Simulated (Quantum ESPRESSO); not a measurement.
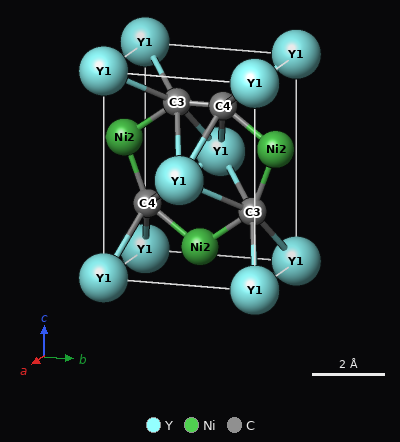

Figure 1. The structure as given in the input (ball-and-stick view of the cell 2 times as large as that of the calculation, set on its symmetry axes, seen slightly off an axis; atoms are numbered from 1 in the order of the input). An atom can appear more than once, as a periodic image. Near neighbours in the periodic cell (some may lie outside the picture): Y has 8 C at 2.64 to 2.67 Å; Ni has 4 C at 1.93 to 1.98 Å; C has 1 C at 1.37 Å, 2 Ni at 1.93 to 1.98 Å and 4 Y at 2.64 to 2.67 Å.

YNiC2: band-structure run (part 1 of 2)

YNiC2 (4 atoms in the cell), computed with Kohn-Sham DFT of a periodic cell, AM05, PseudoDojo 0.4.1 SR PBE standard, spin-polarised (Quantum ESPRESSO 7.5).

The structure derives from a Materials Project entry.

Input file:
```
&CONTROL
  calculation = 'scf'
  prefix = 'pwscf'
  outdir = './tmp'
  pseudo_dir = './pseudo'
  tprnfor = .true.
  tstress = .true.
  disk_io = 'low'
/
&SYSTEM
  ibrav = 0
  A = 3.61051776
  nat = 4
  ntyp = 3
  ecutwfc = 98
  nbnd = 30
  input_dft = 'XC-000I-000I-120L-135L-000I-000I'
  occupations = 'smearing'
  smearing = 'fd'
  degauss = 0.00367493
  nspin = 2
  starting_magnetization(1) = 0
  starting_magnetization(2) = 0.0556
  starting_magnetization(3) = 0
/
&ELECTRONS
  conv_thr = 8d-10
  electron_maxstep = 120
  mixing_beta = 0.3
/
ATOMIC_SPECIES
Y     88.9058 Y.upf
Ni    58.6934 Ni.upf
C     12.0110 C.upf
CELL_PARAMETERS alat
   1.0000000000    0.0000000000    0.0000000000
   0.0000000000    0.6211839850    0.8284780352
   0.0000000000   -0.6211839850    0.8284780352
ATOMIC_POSITIONS alat
Y      0.0000000000    0.0000000000    0.0051969930
Ni     0.5000000000    0.0000000000    1.0164300254
C      0.5000000000   -0.1896159890    0.5024151279
C      0.5000000000    0.1896159890    0.5024151279
K_POINTS automatic
7 8 8 0 0 0
```

File bands.in:
```
&CONTROL
  calculation = 'bands'
  prefix = 'pwscf'
  outdir = './tmp'
  pseudo_dir = './pseudo'
  disk_io = 'low'
  verbosity = 'high'
/
&SYSTEM
  ibrav = 0
  A = 3.61051776
  nat = 4
  ntyp = 3
  ecutwfc = 98
  nbnd = 30
  input_dft = 'XC-000I-000I-120L-135L-000I-000I'
  occupations = 'smearing'
  smearing = 'fd'
  degauss = 0.00367493
  nspin = 2
  starting_magnetization(1) = 0
  starting_magnetization(2) = 0.0556
  starting_magnetization(3) = 0
/
&ELECTRONS
  conv_thr = 1d-08
  electron_maxstep = 120
  mixing_beta = 0.3
  diago_full_acc = .true.
/
ATOMIC_SPECIES
Y     88.9058 Y.upf
Ni    58.6934 Ni.upf
C     12.0110 C.upf
CELL_PARAMETERS alat
   1.0000000000    0.0000000000    0.0000000000
   0.0000000000    0.6211839850    0.8284780352
   0.0000000000   -0.6211839850    0.8284780352
ATOMIC_POSITIONS alat
Y      0.0000000000    0.0000000000    0.0051969930
Ni     0.5000000000    0.0000000000    1.0164300254
C      0.5000000000   -0.1896159890    0.5024151279
C      0.5000000000    0.1896159890    0.5024151279
K_POINTS crystal
60
 0.0000000000  0.0000000000  0.0000000000 1
 0.0000000000  0.0650910012 -0.0650910012 1
 0.0000000000  0.1301820024 -0.1301820024 1
 0.0000000000  0.1952730036 -0.1952730036 1
 0.0000000000  0.2603640048 -0.2603640048 1
 0.0000000000  0.3254550059 -0.3254550059 1
 0.0000000000  0.3905460071 -0.3905460071 1
 0.0000000000  0.2603640048 -0.4270306714 1
 0.0000000000  0.1301820024 -0.4635153357 1
 0.0000000000  0.0000000000 -0.5000000000 1
-0.1000000000  0.0000000000 -0.5000000000 1
-0.2000000000  0.0000000000 -0.5000000000 1
-0.3000000000  0.0000000000 -0.5000000000 1
-0.4000000000  0.0000000000 -0.5000000000 1
-0.5000000000  0.0000000000 -0.5000000000 1
-0.5000000000  0.1301820024 -0.4635153357 1
-0.5000000000  0.2603640048 -0.4270306714 1
-0.5000000000  0.3905460071 -0.3905460071 1
-0.5000000000  0.3254550059 -0.3254550059 1
-0.5000000000  0.2603640048 -0.2603640048 1
-0.5000000000  0.1952730036 -0.1952730036 1
-0.5000000000  0.1301820024 -0.1301820024 1
-0.5000000000  0.0650910012 -0.0650910012 1
-0.5000000000  0.0000000000  0.0000000000 1
-0.4000000000  0.0000000000  0.0000000000 1
-0.3000000000  0.0000000000  0.0000000000 1
-0.2000000000  0.0000000000  0.0000000000 1
-0.1000000000  0.0000000000  0.0000000000 1
 0.0000000000  0.0000000000  0.0000000000 1
 0.0000000000 -0.0714285714 -0.0714285714 1
 0.0000000000 -0.1428571429 -0.1428571429 1
 0.0000000000 -0.2142857143 -0.2142857143 1
 0.0000000000 -0.2857142857 -0.2857142857 1
 0.0000000000 -0.3571428571 -0.3571428571 1
 0.0000000000 -0.4285714286 -0.4285714286 1
 0.0000000000 -0.5000000000 -0.5000000000 1
 0.0000000000 -0.3905460071 -0.6094539929 1
-0.0833333333 -0.3905460071 -0.6094539929 1
-0.1666666667 -0.3905460071 -0.6094539929 1
-0.2500000000 -0.3905460071 -0.6094539929 1
-0.3333333333 -0.3905460071 -0.6094539929 1
-0.4166666667 -0.3905460071 -0.6094539929 1
-0.5000000000 -0.3905460071 -0.6094539929 1
-0.5000000000 -0.5000000000 -0.5000000000 1
-0.4285714286 -0.5000000000 -0.5000000000 1
-0.3571428571 -0.5000000000 -0.5000000000 1
-0.2857142857 -0.5000000000 -0.5000000000 1
-0.2142857143 -0.5000000000 -0.5000000000 1
-0.1428571429 -0.5000000000 -0.5000000000 1
-0.0714285714 -0.5000000000 -0.5000000000 1
 0.0000000000 -0.5000000000 -0.5000000000 1
-0.5000000000  0.0000000000  0.0000000000 1
-0.5000000000 -0.0625000000 -0.0625000000 1
-0.5000000000 -0.1250000000 -0.1250000000 1
-0.5000000000 -0.1875000000 -0.1875000000 1
-0.5000000000 -0.2500000000 -0.2500000000 1
-0.5000000000 -0.3125000000 -0.3125000000 1
-0.5000000000 -0.3750000000 -0.3750000000 1
-0.5000000000 -0.4375000000 -0.4375000000 1
-0.5000000000 -0.5000000000 -0.5000000000 1
```

Run as:
```bash
OMP_NUM_THREADS=1 pw.x -in pw.in > pw.out
OMP_NUM_THREADS=1 pw.x -in bands.in > bands.out
```

What the program printed:
```
This program is part of the open-source Quantum ESPRESSO suite
     for quantum simulation of materials; please cite
         "P. Giannozzi et al., J. Phys.:Condens. Matter 21 395502 (2009);
         "P. Giannozzi et al., J. Phys.:Condens. Matter 29 465901 (2017);
         "P. Giannozzi et al., J. Chem. Phys. 152 154105 (2020);
          URL
     in publications or presentations arising from this work. More details at

     IMPORTANT: XC functional enforced from input :
     Exchange-correlation= XC-000I-000I-120L-135L-000I-000I
                           (   0   0 120 135   0   0   0)
     Any further DFT definition will be discarded
     Please, verify this is what you really want

     Message from routine setup:
     using ibrav=0 with symmetry is DISCOURAGED, use correct ibrav instead

     G-vector sticks info
     --------------------
     sticks:   dense  smooth     PW     G-vecs:    dense   smooth      PW
     Sum        1507    1507    433                42863    42863    6691

     Using Slab Decomposition

     bravais-lattice index     =            0
     lattice parameter (alat)  =       6.8229  a.u.
     unit-cell volume          =     326.9161 (a.u.)^3
     number of atoms/cell      =            4
     number of atomic types    =            3
     number of electrons       =        37.00
     number of Kohn-Sham states=           30
     kinetic-energy cutoff     =      98.0000  Ry
     charge density cutoff     =     392.0000  Ry
     scf convergence threshold =      8.0E-10
     mixing beta               =       0.3000
     number of iterations used =            8  plain     mixing
     Exchange-correlation= XC-000I-000I-120L-135L-000I-000I
                           (   0   0 120 135   0   0   0)

     celldm(1)=   6.822890  celldm(2)=   0.000000  celldm(3)=   0.000000
     celldm(4)=   0.000000  celldm(5)=   0.000000  celldm(6)=   0.000000

     crystal axes: (cart. coord. in units of alat)
               a(1) = (   1.000000   0.000000   0.000000 )
               a(2) = (   0.000000   0.621184   0.828478 )
               a(3) = (   0.000000  -0.621184   0.828478 )

     reciprocal axes: (cart. coord. in units 2 pi/alat)
               b(1) = (  1.000000  0.000000 -0.000000 )
               b(2) = ( -0.000000  0.804915  0.603516 )
               b(3) = (  0.000000 -0.804915  0.603516 )

     PseudoPot. # 1 for Y  read from file:
     Y.upf
     Pseudo is Norm-conserving + core correction, Zval = 11.0
     Generated using ONCVPSP code by D. R. Hamann
     Using radial grid of 1766 points,  6 beta functions with:
                l(1) =   0
                l(2) =   0
                l(3) =   1
                l(4) =   1
                l(5) =   2
                l(6) =   2

     PseudoPot. # 2 for Ni read from file:
     Ni.upf
     Pseudo is Norm-conserving + core correction, Zval = 18.0
     Generated using ONCVPSP code by D. R. Hamann
     Using radial grid of 1372 points,  6 beta functions with:
                l(1) =   0
                l(2) =   0
                l(3) =   1
                l(4) =   1
                l(5) =   2
                l(6) =   2

     PseudoPot. # 3 for C  read from file:
     C.upf
     Pseudo is Norm-conserving + core correction, Zval =  4.0
     Generated using ONCVPSP code by D. R. Hamann
     Using radial grid of 1248 points,  4 beta functions with:
                l(1) =   0
                l(2) =   0
                l(3) =   1
                l(4) =   1

     atomic species   valence    mass     pseudopotential
     Y                11.00    88.90580     Y ( 1.00)
     Ni               18.00    58.69340     Ni( 1.00)
     C                 4.00    12.01100     C ( 1.00)

     Starting magnetic structure
     atomic species   magnetization
     Y               0.000
     Ni              0.056
     C               0.000

      4 Sym. Ops. (no inversion) found

   Cartesian axes

     site n.     atom                  positions (alat units)
         1        Y      tau(   1) = (   0.0000000   0.0000000   0.0051970  )
         2        Ni     tau(   2) = (   0.5000000   0.0000000   1.0164300  )
         3        C      tau(   3) = (   0.5000000  -0.1896160   0.5024151  )
         4        C      tau(   4) = (   0.5000000   0.1896160   0.5024151  )

     number of k points=    84  Fermi-Dirac smearing, width (Ry)=  0.0037
                       cart. coord. in units 2pi/alat
        k(    1) = (   0.0000000   0.0000000   0.0000000), wk =   0.0022321
        k(    2) = (   0.0000000  -0.1006143   0.0754395), wk =   0.0089286
        k(    3) = (   0.0000000  -0.2012286   0.1508791), wk =   0.0089286
        k(    4) = (   0.0000000  -0.3018429   0.2263186), wk =   0.0089286
        k(    5) = (   0.0000000   0.4024573  -0.3017582), wk =   0.0044643
        k(    6) = (   0.0000000   0.0000000   0.1508791), wk =   0.0044643
        k(    7) = (   0.0000000  -0.1006143   0.2263186), wk =   0.0089286
        k(    8) = (   0.0000000  -0.2012286   0.3017582), wk =   0.0089286
        k(    9) = (   0.0000000   0.5030716  -0.2263186), wk =   0.0089286
        k(   10) = (   0.0000000   0.4024573  -0.1508791), wk =   0.0089286
        k(   11) = (   0.0000000   0.3018429  -0.0754395), wk =   0.0089286
        k(   12) = (   0.0000000   0.2012286   0.0000000), wk =   0.0044643
        k(   13) = (   0.0000000   0.0000000   0.3017582), wk =   0.0044643
        k(   14) = (   0.0000000  -0.1006143   0.3771977), wk =   0.0089286
        k(   15) = (   0.0000000   0.6036859  -0.1508791), wk =   0.0089286
        k(   16) = (   0.0000000   0.5030716  -0.0754395), wk =   0.0089286
        k(   17) = (   0.0000000   0.4024573   0.0000000), wk =   0.0044643
        k(   18) = (   0.0000000   0.0000000   0.4526372), wk =   0.0044643
        k(   19) = (   0.0000000   0.7043002  -0.0754395), wk =   0.0089286
        k(   20) = (   0.0000000   0.6036859   0.0000000), wk =   0.0044643
        k(   21) = (   0.0000000   0.0000000  -0.6035163), wk =   0.0022321
        k(   22) = (   0.1428571   0.0000000   0.0000000), wk =   0.0044643
        k(   23) = (   0.1428571  -0.1006143   0.0754395), wk =   0.0178571
        k(   24) = (   0.1428571  -0.2012286   0.1508791), wk =   0.0178571
        k(   25) = (   0.1428571  -0.3018429   0.2263186), wk =   0.0178571
        k(   26) = (   0.1428571   0.4024573  -0.3017582), wk =   0.0089286
        k(   27) = (   0.1428571   0.0000000   0.1508791), wk =   0.0089286
        k(   28) = (   0.1428571  -0.1006143   0.2263186), wk =   0.0178571
        k(   29) = (   0.1428571  -0.2012286   0.3017582), wk =   0.0178571
        k(   30) = (   0.1428571   0.5030716  -0.2263186), wk =   0.0178571
        k(   31) = (   0.1428571   0.4024573  -0.1508791), wk =   0.0178571
        k(   32) = (   0.1428571   0.3018429  -0.0754395), wk =   0.0178571
        k(   33) = (   0.1428571   0.2012286   0.0000000), wk =   0.0089286
        k(   34) = (   0.1428571   0.0000000   0.3017582), wk =   0.0089286
        k(   35) = (   0.1428571  -0.1006143   0.3771977), wk =   0.0178571
        k(   36) = (   0.1428571   0.6036859  -0.1508791), wk =   0.0178571
        k(   37) = (   0.1428571   0.5030716  -0.0754395), wk =   0.0178571
        k(   38) = (   0.1428571   0.4024573   0.0000000), wk =   0.0089286
        k(   39) = (   0.1428571   0.0000000   0.4526372), wk =   0.0089286
        k(   40) = (   0.1428571   0.7043002  -0.0754395), wk =   0.0178571
        k(   41) = (   0.1428571   0.6036859   0.0000000), wk =   0.0089286
        k(   42) = (   0.1428571   0.0000000  -0.6035163), wk =   0.0044643
        k(   43) = (   0.2857143   0.0000000   0.0000000), wk =   0.0044643
        k(   44) = (   0.2857143  -0.1006143   0.0754395), wk =   0.0178571
        k(   45) = (   0.2857143  -0.2012286   0.1508791), wk =   0.0178571
        k(   46) = (   0.2857143  -0.3018429   0.2263186), wk =   0.0178571
        k(   47) = (   0.2857143   0.4024573  -0.3017582), wk =   0.0089286
        k(   48) = (   0.2857143   0.0000000   0.1508791), wk =   0.0089286
        k(   49) = (   0.2857143  -0.1006143   0.2263186), wk =   0.0178571
        k(   50) = (   0.2857143  -0.2012286   0.3017582), wk =   0.0178571
        k(   51) = (   0.2857143   0.5030716  -0.2263186), wk =   0.0178571
        k(   52) = (   0.2857143   0.4024573  -0.1508791), wk =   0.0178571
        k(   53) = (   0.2857143   0.3018429  -0.0754395), wk =   0.0178571
        k(   54) = (   0.2857143   0.2012286   0.0000000), wk =   0.0089286
        k(   55) = (   0.2857143   0.0000000   0.3017582), wk =   0.0089286
        k(   56) = (   0.2857143  -0.1006143   0.3771977), wk =   0.0178571
        k(   57) = (   0.2857143   0.6036859  -0.1508791), wk =   0.0178571
        k(   58) = (   0.2857143   0.5030716  -0.0754395), wk =   0.0178571
        k(   59) = (   0.2857143   0.4024573   0.0000000), wk =   0.0089286
```

The AM05 band structure behind this (4 atoms in its input) needed 7.1 min of wall time on one thread of AMD EPYC 7B13 (Zen 3). The host was shared, so the time is rough.
